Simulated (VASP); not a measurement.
# Density of states of Se

Selenium (Se), trigonal, space group P3₁21 (No. 152), with a = 4.114 Å and c = 5.162 Å. Calculated in VASP with the optB86b-vdW functional (8 × 8 × 6 k-points). The cell was relaxed with optB86b-vdW. Zero is the top of the valence band.

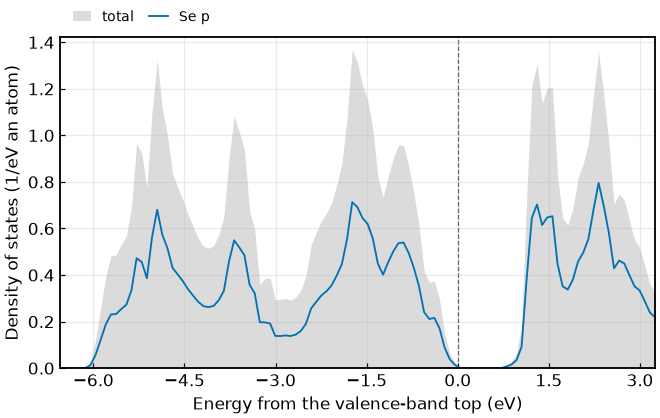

Between 0 and 0.76 eV the mesh has no states: that is the gap. A run along a band path gives 0.47 eV. From about −6.0 eV up to zero the filled states follow one another without a break and hold 4 electrons an atom; taken together they are mainly Se p (about 50 %). The run's other 2 electrons an atom lie deeper. In the first eV above the gap the states are mostly Se p (about 55 %). Gaps from optB86b-vdW tend to fall short of measured ones. Shares are parts of the total, and like the curves by orbital they count only what lies inside spheres round the atoms. The run leaves out spin–orbit coupling, which splits some of these states by up to a few tenths of an eV.

The run (VASP, SCF and DOS, optB86b-vdW, Se, 3 atoms, k-mesh 8×8×6, cutoff 400 eV) took 29 s on 2 MPI ranks of Intel Xeon 6975P-C (Granite Rapids), shared host.
